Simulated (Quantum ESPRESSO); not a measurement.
# Bands by layer and vacuum level of the (311) face of fcc Al (9-atom slab), part 8 of 9

Wanted: the bands by layer, the work function or ionisation potential, and valence spectra of the (311) face of fcc Al (9-atom slab).

Quantum ESPRESSO 7.5; DFT, PBEsol, plane waves, ultrasoft GBRV pseudopotentials, scalar-relativistic.

So far. Step 6 (Projected DOS and spectra): At the Fermi level the DOS is 3.86 states/eV a cell, and on the broadened curves Al 3p holds 70 % of the total there. Step 9 (Maps in the surface zone): In the map at +0.00 eV the intensity peaks 1.65 Å⁻¹ from the map's centre (the map runs past the first zone), and 33 % of the points pass 30 % of that peak; the grid step of 0.23 Å⁻¹ is coarse against sharp contours.

## Step 10: Other settings: self-consistent run: ecutrho = 480.0

This step: DFT, PBEsol, plane waves, ultrasoft GBRV pseudopotentials, scalar-relativistic; changed: ecutrho = 480.0 (Quantum ESPRESSO 7.5).

Some settings are changed to see whether the read-outs move.

The input, scf.in:

```
&control
  calculation = 'scf'
  prefix = 'pes'
  outdir = './tmp'
  pseudo_dir = './pp'
  tprnfor = .true.
/
&system
  ibrav = 0
  nat = 9
  ntyp = 1
  ecutwfc = 40.0
  ecutrho = 480.0
  occupations = 'smearing'
  nbnd = 23
  smearing = 'fd'
  degauss = 0.00367
/
&electrons
  conv_thr = 9e-09
  mixing_beta = 0.3
  electron_maxstep = 120
  mixing_mode = 'local-TF'
/
ATOMIC_SPECIES
Al 26.9815 al_pbesol_v1.uspp.F.UPF
CELL_PARAMETERS angstrom
 2.863506460 0.000000000 0.000000000
 -4.295259700 4.748587130 0.000000000
 0.000000000 0.000000000 25.768024610
ATOMIC_POSITIONS crystal
Al 0.637243520 0.758162350 0.687110760
Al 0.454201050 0.302800700 0.644564870
Al 0.272228070 0.848152050 0.593479260
Al 0.090909090 0.393939390 0.547384430
Al 0.909090910 0.939393940 0.500000000
Al 0.727272730 0.484848480 0.452615570
Al 0.545948820 0.030632550 0.406520710
Al 0.363981570 0.575987710 0.355435160
Al 0.180941950 0.120627960 0.312889340
K_POINTS automatic
18 18 1 0 0 0
```

The run is started by

```
> OMP_NUM_THREADS=1 mpirun -n 8 pw.x -nk 8 -in scf.in > scf.out
```

What it wrote:

```text
[banner, memory and clock lines left out]
Program PWSCF v.7.5 starts

          URL

     Message from routine setup:
     using ibrav=0 with symmetry is DISCOURAGED, use correct ibrav instead

     G-vector sticks info

     bravais-lattice index     =            0
     lattice parameter (alat)  =       5.4112  a.u.
     unit-cell volume          =    2364.5054 (a.u.)^3
     number of atoms/cell      =            9
     number of atomic types    =            1
     number of electrons       =        27.00
     number of Kohn-Sham states=           23
     kinetic-energy cutoff     =      40.0000  Ry
     charge density cutoff     =     480.0000  Ry
     scf convergence threshold =      9.0E-09
     mixing beta               =       0.3000
     number of iterations used =            8  local-TF  mixing
     Exchange-correlation= SLA  PW   PSX  PSC
                           (   1   4  10   8   0   0   0)

     celldm(1)=   5.411243  celldm(2)=   0.000000  celldm(3)=   0.000000
     celldm(4)=   0.000000  celldm(5)=   0.000000  celldm(6)=   0.000000

     crystal axes: (cart. coord. in units of alat)
               a(1) = (   1.000000   0.000000   0.000000 )
               a(2) = (  -1.500000   1.658312   0.000000 )
               a(3) = (   0.000000   0.000000   8.998766 )

     reciprocal axes: (cart. coord. in units 2 pi/alat)
               b(1) = (  1.000000  0.904534 -0.000000 )
               b(2) = (  0.000000  0.603023  0.000000 )
               b(3) = (  0.000000 -0.000000  0.111126 )

     PseudoPot. # 1 for Al read from file:
     ./pp/al_pbesol_v1.uspp.F.UPF
     Pseudo is Ultrasoft + core correction, Zval =  3.0
     Generated by new atomic code, or converted to UPF format
     Using radial grid of  893 points,  3 beta functions with:
                l(1) =   0
                l(2) =   1
                l(3) =   2
     Q(r) pseudized with  8 coefficients,  rinner =    0.900   0.900   0.900
                                                       0.900   0.900

     atomic species   valence    mass     pseudopotential
     Al                3.00    26.98150     Al( 1.00)

      2 Sym. Ops. (no inversion) found

   Cartesian axes

     site n.     atom                  positions (alat units)
         1        Al     tau(   1) = (  -0.5000000   1.2572697   6.1831490  )
         2        Al     tau(   2) = (  -0.0000000   0.5021380   5.8002884  )
         3        Al     tau(   3) = (  -1.0000000   1.4065007   5.3405810  )
         4        Al     tau(   4) = (  -0.5000000   0.6532744   4.9257844  )
         5        Al     tau(   5) = (  -0.5000000   1.5578082   4.4993830  )
         6        Al     tau(   6) = (   0.0000000   0.8040301   4.0729816  )
         7        Al     tau(   7) = (   0.5000000   0.0507983   3.6581847  )
         8        Al     tau(   8) = (  -0.5000000   0.9551673   3.1984778  )
         9        Al     tau(   9) = (   0.0000000   0.2000388   2.8156180  )

     number of k points=    91  Fermi-Dirac smearing, width (Ry)=  0.0037
                       cart. coord. in units 2pi/alat
        k(    1) = (   0.0000000   0.0000000   0.0000000), wk =   0.0061728
        k(    2) = (   0.0000000   0.0335013   0.0000000), wk =   0.0123457
        k(    3) = (   0.0000000   0.0670025   0.0000000), wk =   0.0123457
        k(    4) = (   0.0000000   0.1005038   0.0000000), wk =   0.0123457
        k(    5) = (   0.0000000   0.1340051   0.0000000), wk =   0.0123457
        k(    6) = (   0.0000000   0.1675063   0.0000000), wk =   0.0123457
        k(    7) = (   0.0000000   0.2010076   0.0000000), wk =   0.0123457
        k(    8) = (   0.0000000   0.2345089   0.0000000), wk =   0.0123457
        k(    9) = (   0.0000000   0.2680101   0.0000000), wk =   0.0123457
        k(   10) = (   0.0000000  -0.3015114   0.0000000), wk =   0.0061728
        k(   11) = (   0.0555556   0.0502519   0.0000000), wk =   0.0246914
        k(   12) = (   0.0555556   0.0837532   0.0000000), wk =   0.0246914
        k(   13) = (   0.0555556   0.1172544   0.0000000), wk =   0.0246914
        k(   14) = (   0.0555556   0.1507557   0.0000000), wk =   0.0246914
        k(   15) = (   0.0555556   0.1842570   0.0000000), wk =   0.0246914
        k(   16) = (   0.0555556   0.2177582   0.0000000), wk =   0.0246914
[...]
k(   84) = (   0.4444444   0.2345089   0.0000000), wk =   0.0246914
        k(   85) = (   0.4444444   0.2680101   0.0000000), wk =   0.0246914
        k(   86) = (   0.4444444   0.3015114   0.0000000), wk =   0.0123457
        k(   87) = (  -0.5000000  -0.4522671   0.0000000), wk =   0.0123457
        k(   88) = (  -0.5000000  -0.4187659   0.0000000), wk =   0.0246914
        k(   89) = (  -0.5000000  -0.3852646   0.0000000), wk =   0.0246914
        k(   90) = (  -0.5000000  -0.3517633   0.0000000), wk =   0.0246914
        k(   91) = (  -0.5000000  -0.3182621   0.0000000), wk =   0.0246914

     Dense  grid:   419743 G-vectors     FFT dimensions: (  40,  90, 360)

     Smooth grid:    80763 G-vectors     FFT dimensions: (  24,  50, 200)

     Initial potential from superposition of free atoms

     starting charge      26.9788, renormalised to      27.0000

     negative rho (up, down):  2.923E-04 0.000E+00
     Starting wfcs are   36 randomized atomic wfcs

     per-process dynamical memory:   257.8 Mb

     Self-consistent Calculation

     iteration #  1     ecut=    40.00 Ry     beta= 0.30
     Davidson diagonalization with overlap
     ethr =  1.00E-02,  avg # of iterations =  3.2

     negative rho (up, down):  8.156E-06 0.000E+00

     total energy              =     -59.88249680 Ry
     estimated scf accuracy    <       0.77923470 Ry

     iteration #  2     ecut=    40.00 Ry     beta= 0.30
     Davidson diagonalization with overlap
     ethr =  2.89E-03,  avg # of iterations =  1.0

     negative rho (up, down):  3.673E-05 0.000E+00

     total energy              =     -59.80748934 Ry
     estimated scf accuracy    <       0.49240829 Ry

     iteration #  3     ecut=    40.00 Ry     beta= 0.30
     Davidson diagonalization with overlap
     ethr =  1.82E-03,  avg # of iterations =  1.3

     negative rho (up, down):  6.702E-07 0.000E+00

     total energy              =     -59.83964542 Ry
     estimated scf accuracy    <       0.01755897 Ry

     iteration #  4     ecut=    40.00 Ry     beta= 0.30
     Davidson diagonalization with overlap
     ethr =  6.50E-05,  avg # of iterations =  8.1

     negative rho (up, down):  1.083E-03 0.000E+00

     total energy              =     -59.83770353 Ry
     estimated scf accuracy    <       0.01492308 Ry

[...]
-2.3592  -2.0022  -1.7646  -0.7137  -0.3656   0.0013   0.9436   1.5941
     2.4842   3.3366   4.0144   4.3522   5.1048   5.2464   5.4212

          k = 0.0000 0.0670 0.0000 ( 10164 PWs)   bands (ev):

    -9.8652  -9.0229  -7.7782  -6.0932  -4.8391  -4.2300  -3.8152  -2.8352
    -2.1014  -1.8470  -1.2921  -0.9309  -0.0096   0.0317   1.1562   1.5724
     2.6183   3.3745   3.9934   4.4035   5.1999   5.3042   5.7522

          k = 0.0000 0.1005 0.0000 ( 10142 PWs)   bands (ev):

    -9.7643  -8.9232  -7.6813  -6.0099  -5.4390  -4.6658  -3.9007  -3.3808
    -1.9043  -1.5823  -1.2302  -0.4091  -0.0722   0.5168   1.0141   2.0885
     2.8529   2.9672   4.4800   4.5860   5.0117   5.4065   5.6569

          k = 0.0000 0.1340 0.0000 ( 10160 PWs)   bands (ev):

    -9.6232  -8.7840  -7.5469  -6.0586  -5.8385  -5.2005  -3.9368  -3.8035
    -2.1425  -1.7400  -0.4565  -0.2769   0.3131   0.5138   1.6644   2.2317
     2.6554   3.4312   4.5108   4.6708   5.2765   5.5342   5.8157

          k = 0.0000 0.1675 0.0000 ( 10140 PWs)   bands (ev):

    -9.4421  -8.6057  -7.3767  -6.5620  -5.7244  -5.7131  -4.4055  -3.7374
    -2.5544  -1.6628  -0.6500   0.3531   0.4328   1.2378   2.0237   2.4575
     2.6675   4.0955   4.2502   4.8149   5.6170   5.7153   6.1542

          k = 0.0000 0.2010 0.0000 ( 10132 PWs)   bands (ev):

    -9.2212  -8.3895  -7.1781  -7.0517  -6.1855  -5.5999  -4.8032  -3.7354
    -2.8242  -1.6443  -0.9137   0.2924   1.3027   1.7884   2.1366   2.6731
     3.2995   3.9878   4.7885   5.0995   5.5542   5.9765   6.1139

          k = 0.0000 0.2345 0.0000 ( 10114 PWs)   bands (ev):

    -8.9609  -8.1401  -7.5005  -6.9997  -6.5631  -5.6469  -4.9574  -3.9167
    -2.8375  -1.8115  -0.9619   0.1667   1.7414   2.2321   2.5179   3.0633
     3.9117   4.1740   4.9015   5.4924   5.7772   6.1129   6.2455

          k = 0.0000 0.2680 0.0000 ( 10122 PWs)   bands (ev):

[...]
4.0250   4.6102   5.0965   5.1329   5.6762   5.8754   6.2993

          k = 0.0000-0.3015 0.0000 ( 10104 PWs)   bands (ev):

[...]
4.1286   4.4885   4.8871   4.9276   5.7968   5.8455   6.1063

          k = 0.0556 0.0503 0.0000 ( 10164 PWs)   bands (ev):

[...]
2.5927   3.5321   3.8896   4.4225   5.2505   5.3156   5.6609

          k = 0.0556 0.0838 0.0000 ( 10160 PWs)   bands (ev):

[...]
2.7613   3.2041   4.3055   4.4976   5.1813   5.4022   5.7137

          k = 0.0556 0.1173 0.0000 ( 10170 PWs)   bands (ev):

[...]
2.8004   3.1615   4.5864   4.7615   5.0364   5.5150   5.7297

          k = 0.0556 0.1508 0.0000 ( 10151 PWs)   bands (ev):

[...]
2.6945   3.7858   4.4159   4.7774   5.4990   5.6352   5.8631

          k = 0.0556 0.1843 0.0000 ( 10146 PWs)   bands (ev):

[...]
2.9236   4.1143   4.4941   4.9564   5.6541   5.7332   5.9542

          k = 0.0556 0.2178 0.0000 ( 10128 PWs)   bands (ev):

[...]
3.7285   4.0082   4.9145   5.2089   5.5480   5.8512   6.1746

          k = 0.0556 0.2513 0.0000 ( 10103 PWs)   bands (ev):

[...]
k = 0.0556-0.0168 0.0000 ( 10162 PWs)   bands (ev):

[...]
k = 0.1111-0.0670 0.0000 ( 10168 PWs)   bands (ev):

[...]
k = 0.1111-0.0335 0.0000 ( 10138 PWs)   bands (ev):

[...]
k = 0.1667-0.1173 0.0000 ( 10146 PWs)   bands (ev):

[...]
k = 0.1667-0.0838 0.0000 ( 10132 PWs)   bands (ev):

[...]
k = 0.1667-0.0503 0.0000 ( 10140 PWs)   bands (ev):

[...]
k = 0.1667-0.0168 0.0000 ( 10151 PWs)   bands (ev):

[...]
k = 0.2222-0.1005 0.0000 ( 10122 PWs)   bands (ev):

[...]
k = 0.2222-0.0670 0.0000 ( 10121 PWs)   bands (ev):

[...]
k = 0.2222-0.0335 0.0000 ( 10136 PWs)   bands (ev):

[...]
k = 0.2778-0.0503 0.0000 ( 10113 PWs)   bands (ev):

[...]
k = 0.2778-0.0168 0.0000 ( 10125 PWs)   bands (ev):

[...]
k = 0.4444 0.4690 0.0000 ( 10024 PWs)   bands (ev):

[...]
k = 0.4444 0.5025 0.0000 ( 10046 PWs)   bands (ev):

[...]
k = 0.4444 0.5360 0.0000 ( 10037 PWs)   bands (ev):

[...]
k = 0.4444 0.5695 0.0000 ( 10054 PWs)   bands (ev):

[...]
k = 0.4444 0.6030 0.0000 ( 10061 PWs)   bands (ev):

[...]
k = 0.4444 0.2345 0.0000 ( 10036 PWs)   bands (ev):

[...]
1.8213   2.3499   2.4660   3.2166   3.2701   3.7502   4.0868

          k = 0.4444 0.2680 0.0000 ( 10020 PWs)   bands (ev):

[...]
2.1021   2.3718   2.6367   2.8913   3.0830   3.5942   3.8263

          k = 0.4444 0.3015 0.0000 (  9996 PWs)   bands (ev):

[...]
2.0736   2.4302   2.5109   2.7515   3.0644   3.5221   3.9702

          k =-0.5000-0.4523 0.0000 ( 10042 PWs)   bands (ev):

[...]
1.9505   1.9858   2.3991   2.6551   3.7601   3.8442   4.2734

          k =-0.5000-0.4188 0.0000 ( 10040 PWs)   bands (ev):

    -5.2618  -4.9119  -4.4468  -4.0918  -3.2393  -2.9139  -2.5179  -1.8369
    -1.6513  -1.4028  -1.3021  -0.5784  -0.0908   0.4151   0.6146   0.7584
     1.6270   2.3120   2.4559   2.6534   3.4871   3.5849   4.0489

          k =-0.5000-0.3853 0.0000 ( 10041 PWs)   bands (ev):

    -5.3787  -4.6805  -4.5587  -3.8705  -3.3500  -2.9465  -2.7278  -2.1191
    -1.7187  -1.3544  -0.9758  -0.4861   0.0306   0.4186   0.6073   1.1913
     1.4844   2.2963   2.5792   2.7832   2.9149   3.2594   3.7215

          k =-0.5000-0.3518 0.0000 ( 10050 PWs)   bands (ev):

    -5.4568  -4.6358  -4.4110  -3.6323  -3.4324  -3.3235  -2.6917  -2.2864
    -1.7885  -1.4928  -0.6915  -0.3418   0.1784   0.5352   0.7204   1.3975
     1.7728   2.0492   2.3648   2.4391   2.7798   3.1657   3.7286

          k =-0.5000-0.3183 0.0000 ( 10035 PWs)   bands (ev):

    -5.4959  -4.6739  -4.1105  -3.7672  -3.4538  -3.2864  -2.9678  -2.0999
    -1.8794  -1.6948  -0.4723  -0.2978   0.1985   0.6697   1.1861   1.3921
     1.5943   2.0379   2.2134   2.2722   2.6354   3.0559   3.6467

     the Fermi energy is     0.8438 ev

!    total energy              =     -59.83720677 Ry
     estimated scf accuracy    <          5.8E-10 Ry
     smearing contrib. (-TS)   =      -0.00235048 Ry
     internal energy E=F+TS    =     -59.83485629 Ry

     The total energy is F=E-TS. E is the sum of the following terms:
     one-electron contribution =    -472.39287291 Ry
     hartree contribution      =     242.80266887 Ry
     xc contribution           =     -37.85676607 Ry
     ewald contribution        =     207.61211382 Ry

     convergence has been achieved in  18 iterations

     negative rho (up, down):  1.304E-04 0.000E+00

     Forces acting on atoms (cartesian axes, Ry/au):

     atom    1 type  1   force =     0.00000000   -0.00006365   -0.00157249
     atom    2 type  1   force =     0.00000000    0.00055901   -0.00071139
     atom    3 type  1   force =     0.00000000   -0.00007054   -0.00117454
     atom    4 type  1   force =     0.00000000   -0.00075711    0.00249317
     atom    5 type  1   force =     0.00000000   -0.00000001    0.00000018
     atom    6 type  1   force =     0.00000000    0.00075573   -0.00249340
     atom    7 type  1   force =     0.00000000    0.00007325    0.00117444
     atom    8 type  1   force =     0.00000000   -0.00055953    0.00071154
     atom    9 type  1   force =     0.00000000    0.00006285    0.00157247

     Total force =     0.004789     Total SCF correction =     0.000029

     XML data file, charge density, pseudopotentials, collected wavefunctions

                                        0.00s GPU  (    1176 calls)
```

It took 2 min on 8 MPI ranks of Arm Neoverse V2, shared host; 16 min of CPU time.

This step gave:

```yaml
free_energy: -814.1267 eV
fermi_energy: 0.8438 eV
```

Against step 4 (now other density grid), the free energy moves by -0.1 meV an atom. The total energy is settled to 1 meV an atom between these two settings.

## Step 11: Other settings: planar potential: ecutrho = 480.0

pp.x writes the bare plus Hartree potential and average.x takes its planar mean, whose flat part in the vacuum is the vacuum level.

The input, pp.in:

```
&inputpp
  prefix = 'pes'
  outdir = './tmp'
  filplot = 'v.dat'
  plot_num = 11
/
```

The input, average.in:

```
1
v.dat
1.0
400
3
3.779
```

The run is started by

```
> OMP_NUM_THREADS=1 pp.x -in pp.in > pp.out
> OMP_NUM_THREADS=1 average.x < average.in > average.out
```

What it wrote:

```text
[banner, memory and clock lines left out]
Program POST-PROC v.7.5 starts

          URL

     ./tmp/pes.save/

     IMPORTANT: XC functional enforced from input :
     Exchange-correlation= PBESOL
                           (   1   4  10   8   0   0   0)
     Any further DFT definition will be discarded
     Please, verify this is what you really want

     G-vector sticks info

     negative rho (up, down):  1.304E-04 0.000E+00

     Calling punch_plot, plot_num =  11
     Writing data to file  v.dat
     Message from routine chdens:
     namelist plot not found or invalid, exiting
```

Elapsed: 3.1 s, on 1 MPI rank.

The planar mean, electrostatic potential oscillates, so the rows of the table below give means over windows of 1.22 Å about each position, cut where the curve ends. Its maxima inside the range that stand out by 2 % of the span (Å: eV): 9.8: -5.02, 11.1: -6.20, 12.3: -5.91, 13.5: -5.91, 14.7: -6.20, 16.0: -5.02. Its minima: 9.1: -7.43, 10.5: -7.12, 11.7: -7.30, 12.9: -7.22, 14.1: -7.30, 15.3: -7.12, 16.7: -7.43.

From the Fermi level. Planar mean, electrostatic potential against z; means over each step:

```
z (Å)  planar mean, electrostatic potential (eV)
 0.61                                       4.36
 1.83                                       4.36
 3.05                                       4.36
 4.27                                       4.36
 5.49                                       4.29
 6.71                                       2.94
 7.93                                      -4.95
 9.15                                      -6.71
10.37                                      -6.27
11.59                                      -6.67
12.81                                      -6.55
14.03                                      -6.64
15.25                                      -6.41
16.47                                      -6.48
17.69                                      -5.73
18.91                                       2.37
20.13                                       4.26
21.35                                       4.36
22.57                                       4.36
23.79                                       4.36
25.01                                       4.36
```

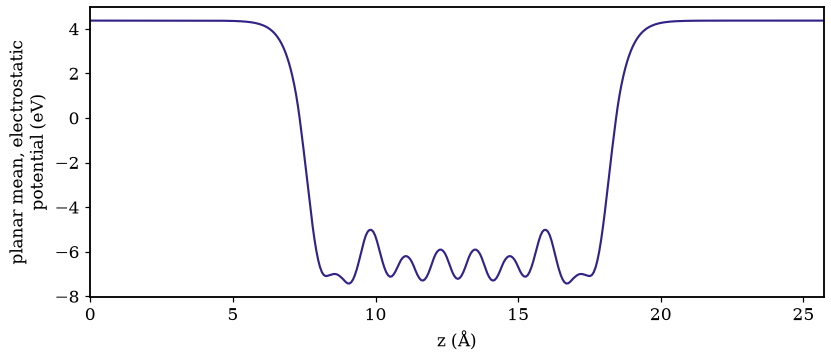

Planar mean, electrostatic potential against z.

(Continued in part 9 of 9.)

[Logs are printed without paths, hosts, clocks, repeated set-up lines and the standing remarks that a program may print on its own settings, such as how far it seeks lower states.]

[Hosts, paths, dates, database ids (printed as entryN), source tags and the programs' standing remarks are cut or masked in the printed files.]

[Maps of the electrostatic potential energy from the unnamed code leave out the sawtooth potential of an applied field or a dipole correction, so their vacuum need not be flat; work functions include it.]
